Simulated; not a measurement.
# SiH3O (doublet): correlated methods under varied settings at distance Si1–O2 = 3.710 Å

Aim: run SiH3O (doublet) at one geometry under a spread of methods and options, and see what each costs and gives.

The runs use an electronic-structure code, Gaussian basis; the settings change from run to run.

26 further runs of the same task are left out: 1 for a mislabelled method, 1 for a known fault of the program, 20 that didn't finish, 4 set aside as unsound or not needed.

## Step 1: The system

The geometry derives from a PBE0/def2-TZVP stationary point (not a proven minimum). One bond is set to the value named and the two fragments are kept rigid.

5 atoms, charge 0, spin multiplicity 2.

Atoms are counted from 1 here; the program's logs count them from 0.

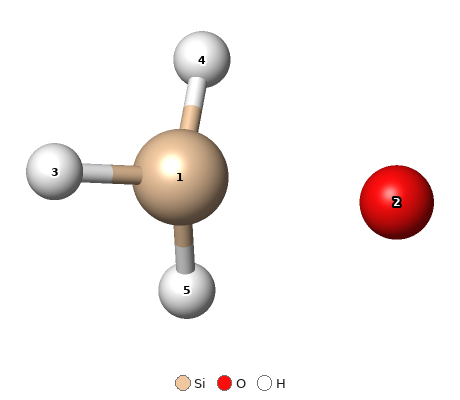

The geometry (silicon light orange, oxygen red, hydrogen white); atoms are numbered from 1 in the order of the file.

## Step 2: MP2 on UHF/cc-pVDZ

Contents of in.yaml:

```yaml
crystal:
  periodic: [false, false, false]
  atoms:
    - {symbol: Si, position_ang: [0.014998, -0.000001, 1.229800]}
    - {symbol: O, position_ang: [-0.043244, 0.000003, -2.479743]}
    - {symbol: H, position_ang: [1.487207, -0.000115, 1.480206]}
    - {symbol: H, position_ang: [-0.609243, 1.217949, 1.807096]}
    - {symbol: H, position_ang: [-0.609431, -1.217855, 1.807096]}
basis:
  gaussian: {orbitals: cc-pVDZ}
magnetization: {spin_polarized: true, initial_magnetization: 1}
correlation: {method: mp2, electrons: outside_noble_gas}
```

Run with:

```console
> dft run in.yaml --threads 1 --pin off --events-out ev --progress --plain --max-ram 2393MiB
```

The program printed:

```text
Functional definition: HF
  name "HF"
  cite "Fock, Z. Phys. 61, 126 (1930) doi:10.1007/BF01340294"
  parent pbe
  exchange = exact_x
  correlation = 0
441 factors; integrals over basis functions are off by at most 1.2e-3 eV
mean field evaluation 1: about -9935.5075 eV, gradient 2.2e1 eV
mean field evaluation 2: about -9935.5198 eV, gradient 2.2e1 eV
mean field evaluation 4: about -9939.2059 eV, gradient 5.4e0 eV
mean field evaluation 8: about -9939.2244 eV, gradient 5.3e0 eV
mean field evaluation 16: about -9943.5230 eV, gradient 6.9e-3 eV
mean field evaluation 32: about -9943.5230 eV, gradient 1.3e-6 eV
mean field evaluation 64: about -9942.5131 eV, gradient 4.4e-1 eV
mean field evaluation 96: about -9943.5220 eV, gradient 3.2e-2 eV
mean field evaluation 128: about -9943.5221 eV, gradient 6.3e-2 eV
mean field evaluation 160: about -9943.5229 eV, gradient 4.1e-3 eV
mean field evaluation 192: about -9943.5024 eV, gradient 7.9e-2 eV
mean field evaluation 224: about -9943.5130 eV, gradient 2.2e-1 eV
mean field evaluation 256: about -9936.2038 eV, gradient 1.2e1 eV
mean field evaluation 288: about -9937.2441 eV, gradient 8.0e-1 eV
mean field evaluation 320: about -9943.5221 eV, gradient 2.3e-3 eV
mean field evaluation 352: about -9939.2397 eV, gradient 9.1e-4 eV
mean field -9943.52301743 eV, -365.4177309287 hartree, gradient 8.2e-6 eV, S^2 1.747453; 17 other end points of the search recorded, 0 dependent functions left out
6 core orbitals not correlated: weight in the atoms' cores, before any rotation towards them, 1.000 or more for the frozen orbitals, at most 0.000 for the correlated occupied ones
reference -9943.52301743 eV, -365.4177309287 hartree; 7, 6 occupied and 34, 35 virtual orbitals, 441 factors
second order -5.36208424 eV of doubles, -0.00000000 eV of singles
Total energy: -9948.88510168 eV, -365.6147838901 hartree
```

Run time: 3.2 s. Hardware: 1 thread of Arm Neoverse V1, shared host.

From the report: ⟨S²⟩ of the determinant 1.747 (pure doublet: 0.75). The determinant is far from a pure spin state, so its energy mixes those of several spin states (harmless only where they are near-degenerate, as at dissociation).

## Step 3: CCSD on UHF/STO-3G

Changes to in.yaml since step 2:

```diff
@@ -9,4 +9,4 @@
 basis:
-  gaussian: {orbitals: cc-pVDZ}
+  gaussian: {orbitals: STO-3G}
 magnetization: {spin_polarized: true, initial_magnetization: 1}
-correlation: {method: mp2, electrons: outside_noble_gas}
+correlation: {method: ccsd, electrons: outside_noble_gas}
```

The command is unchanged.

The program printed, cut to the lines that bear on the results:

```text
Functional definition: HF
  name "HF"
  cite "Fock, Z. Phys. 61, 126 (1930) doi:10.1007/BF01340294"
  parent pbe
[...]
192 factors; integrals over basis functions are off by at most 3.1e-5 eV
[...]
mean field -9825.37008756 eV, -361.0756908429 hartree, gradient 1.0e-6 eV, S^2 1.752135; 33 other end points of the search recorded, 0 dependent functions left out
determinant -9825.37008756 eV, -361.0756908429 hartree, with singles and doubles -9826.85422836 eV, -361.1302320112 hartree
determinant -9825.37007635 eV, -361.0756904308 hartree, with singles and doubles -9826.85421567 eV, -361.1302315448 hartree
determinant -9825.36433054 eV, -361.0754792761 hartree, with singles and doubles -9826.85009368 eV, -361.1300800646 hartree
determinant -9825.36400307 eV, -361.0754672418 hartree, with singles and doubles -9826.84978926 eV, -361.1300688772 hartree
[...]
determinant -9824.07388103 eV, -361.0280561313 hartree, with singles and doubles -9826.84604322 eV, -361.1299312127 hartree
determinant -9824.07386956 eV, -361.0280557099 hartree, with singles and doubles -9826.84600675 eV, -361.1299298726 hartree
determinant -9824.06582716 eV, -361.0277601571 hartree, with singles and doubles -9826.84623328 eV, -361.1299381975 hartree
determinant -9824.06581492 eV, -361.0277597073 hartree, with singles and doubles -9826.84625230 eV, -361.1299388963 hartree
determinant -9824.06548706 eV, -361.0277476588 hartree, with singles and doubles -9826.84594115 eV, -361.1299274620 hartree
6 core orbitals not correlated: weight in the atoms' cores, before any rotation towards them, 1.000 or more for the frozen orbitals, at most 0.000 for the correlated occupied ones
reference -9825.37008756 eV, -361.0756908429 hartree; 7, 6 occupied and 4, 5 virtual orbitals, 192 factors
second order -0.95653658 eV of doubles, -0.00000000 eV of singles
cycle   1  -1.48447895 eV  change    3.4e-6 eV  update   6.8e-6
Total energy: -9826.85456652 eV, -361.1302444383 hartree
```

Wall time 2.2 s (1 thread of Arm Neoverse V1, shared host).

From the report: ⟨S²⟩ of the determinant 1.752 (pure doublet: 0.75); correlation -1.4845 eV; T1 0.003; largest double amplitude 0.07. The determinant is far from a pure spin state, so its energy mixes those of several spin states (harmless only where they are near-degenerate, as at dissociation).

## Step 4: CCSD(T) on UHF/def2-SVP

Changes to in.yaml since step 3:

```diff
@@ -9,4 +9,6 @@
 basis:
-  gaussian: {orbitals: STO-3G}
+  gaussian: {orbitals: def2-SVP}
 magnetization: {spin_polarized: true, initial_magnetization: 1}
-correlation: {method: ccsd, electrons: outside_noble_gas}
+hamiltonian: {pseudopotentials: {relativity: none}}
+correlation: {method: ccsd_t, electrons: outside_noble_gas}
+output: {forces: true}
```

Launched as before.

The program printed, cut to the lines that bear on the results:

```text
Functional definition: HF
  name "HF"
  cite "Fock, Z. Phys. 61, 126 (1930) doi:10.1007/BF01340294"
  parent pbe
[...]
452 factors; integrals over basis functions are off by at most 1.1e-3 eV
[...]
mean field -9939.08199043 eV, -365.2545261967 hartree, gradient 8.7e-6 eV, S^2 1.748034; 30 other end points of the search recorded, 0 dependent functions left out
determinant -9939.08199043 eV, -365.2545261967 hartree, with singles and doubles -9945.52542497 eV, -365.4913180485 hartree
determinant -9939.08113775 eV, -365.2544948612 hartree, with singles and doubles -9945.52454171 eV, -365.4912855891 hartree
determinant -9939.04118400 eV, -365.2530265879 hartree, with singles and doubles -9945.47798085 eV, -365.4895745091 hartree
determinant -9938.06436712 eV, -365.2171292297 hartree, with singles and doubles -9944.78020980 eV, -365.4639318961 hartree
[...]
reference -9939.08199043 eV, -365.2545261967 hartree; 7, 6 occupied and 34, 35 virtual orbitals, 452 factors
second order -5.32391246 eV of doubles, -0.00000000 eV of singles
cycle   1  -6.44432545 eV  change    1.5e-6 eV  update   2.3e-6
[...]
cycle   6  -6.44432435 eV  change  -6.6e-10 eV  update   1.3e-9
perturbative correction -0.08362494 eV, -0.0030731599 hartree
[...]
Total energy: -9945.60993973 eV, -365.4944239085 hartree
Atom 0 at     0.014998    -0.000001     1.229800 Å, force     0.157614    -0.000012     0.126599 eV/Å
Atom 1 at    -0.043244     0.000003    -2.479743 Å, force    -0.000188     0.000000     0.096117 eV/Å
Atom 2 at     1.487207    -0.000115     1.480206 Å, force    -0.130046     0.000010    -0.086392 eV/Å
Atom 3 at    -0.609243     1.217949     1.807096 Å, force    -0.013688     0.027005    -0.068162 eV/Å
Atom 4 at    -0.609431    -1.217855     1.807096 Å, force    -0.013692    -0.027003    -0.068162 eV/Å
Dipole moment:    -0.006311     0.000000     0.002353 e Å
```

Wall time 26 s (1 thread of Arm Neoverse V1, shared host).

From the report: ⟨S²⟩ of the determinant 1.748 (pure doublet: 0.75); correlation -6.5279 eV; T1 0.010; largest double amplitude 0.05. The determinant is far from a pure spin state, so its energy mixes those of several spin states (harmless only where they are near-degenerate, as at dissociation).

## Step 5: MP2 on UHF/6-31G*

Changes to in.yaml since step 4:

```diff
@@ -9,6 +9,4 @@
 basis:
-  gaussian: {orbitals: def2-SVP}
+  gaussian: {orbitals: "6-31G*"}
 magnetization: {spin_polarized: true, initial_magnetization: 1}
-hamiltonian: {pseudopotentials: {relativity: none}}
-correlation: {method: ccsd_t, electrons: outside_noble_gas}
-output: {forces: true}
+correlation: {method: mp2, electrons: outside_noble_gas}
```

Launched as before.

The program printed, cut to the lines that bear on the results:

```text
Functional definition: HF
  name "HF"
  cite "Fock, Z. Phys. 61, 126 (1930) doi:10.1007/BF01340294"
  parent pbe
[...]
386 factors; integrals over basis functions are off by at most 8.8e-4 eV
[...]
mean field -9942.77554996 eV, -365.3902620057 hartree, gradient 3.8e-6 eV, S^2 1.748564; 18 other end points of the search recorded, 0 dependent functions left out
6 core orbitals not correlated: weight in the atoms' cores, before any rotation towards them, 1.000 or more for the frozen orbitals, at most 0.000 for the correlated occupied ones
reference -9942.77554996 eV, -365.3902620057 hartree; 7, 6 occupied and 27, 28 virtual orbitals, 386 factors
second order -4.50171573 eV of doubles, -0.00000000 eV of singles
Total energy: -9947.27726569 eV, -365.5556970074 hartree
```

It took 2.1 s on 1 thread of Arm Neoverse V1, shared host.

From the report: ⟨S²⟩ of the determinant 1.749 (pure doublet: 0.75). The determinant is far from a pure spin state, so its energy mixes those of several spin states (harmless only where they are near-degenerate, as at dissociation).

## Step 6: CCSD on ROHF/6-31G*

Changes to in.yaml since step 5:

```diff
@@ -10,3 +10,4 @@
   gaussian: {orbitals: "6-31G*"}
-magnetization: {spin_polarized: true, initial_magnetization: 1}
-correlation: {method: mp2, electrons: outside_noble_gas}
+magnetization: {spin_polarized: false, initial_magnetization: 1}
+correlation: {method: ccsd, electrons: all}
+output: {forces: true}
```

The command is unchanged.

The program printed, cut to the lines that bear on the results:

```text
Functional definition: HF
  name "HF"
  cite "Fock, Z. Phys. 61, 126 (1930) doi:10.1007/BF01340294"
  parent pbe
[...]
386 factors; integrals over basis functions are off by at most 8.8e-4 eV
[...]
mean field -9939.29984022 eV, -365.2625320288 hartree, gradient 2.6e-6 eV, S^2 0.750000; 14 other end points of the search recorded, 0 dependent functions left out
[...]
determinant -9939.29984022 eV, -365.2625320288 hartree, with singles and doubles -9946.11868048 eV, -365.5131197864 hartree
determinant -9939.24294189 eV, -365.2604410537 hartree, with singles and doubles -9946.07926767 eV, -365.5116713921 hartree
determinant -9939.24175801 eV, -365.2603975467 hartree, with singles and doubles -9946.07938937 eV, -365.5116758646 hartree
determinant -9938.49324716 eV, -365.2328902804 hartree, with singles and doubles -9947.20414612 eV, -365.5530099128 hartree
[...]
reference -9938.49324716 eV, -365.2328902804 hartree; 13, 12 occupied and 27, 28 virtual orbitals, 386 factors
second order -7.65203491 eV of doubles, -0.08603258 eV of singles
cycle   1  -10.04477953 eV  change    1.4e-6 eV  update   1.1e-6
[...]
cycle  19  -10.04477959 eV  change   7.0e-10 eV  update   1.0e-9
WARN: the results are in doubt because among natural orbitals the method converges to other amplitudes
[...]
Total energy: -9948.53802675 eV, -365.6020291219 hartree
Atom 0 at     0.014998    -0.000001     1.229800 Å, force     0.128864    -0.000010     0.100312 eV/Å
Atom 1 at    -0.043244     0.000003    -2.479743 Å, force     0.001158    -0.000000    -0.035819 eV/Å
Atom 2 at     1.487207    -0.000115     1.480206 Å, force    -0.017803     0.000001    -0.055276 eV/Å
Atom 3 at    -0.609243     1.217949     1.807096 Å, force    -0.056100     0.118666    -0.004609 eV/Å
Atom 4 at    -0.609431    -1.217855     1.807096 Å, force    -0.056119    -0.118657    -0.004609 eV/Å
Dipole moment:    -0.005291     0.000000    -0.040590 e Å
In doubt: among natural orbitals the method converges to other amplitudes
```

Run time: 36 s. Hardware: 1 thread of Arm Neoverse V1, shared host.

From the report: correlation -10.0448 eV; T1 0.191; largest double amplitude 0.10. Mind the lines of doubt at the end of the log.

[end of part 1 of 2]
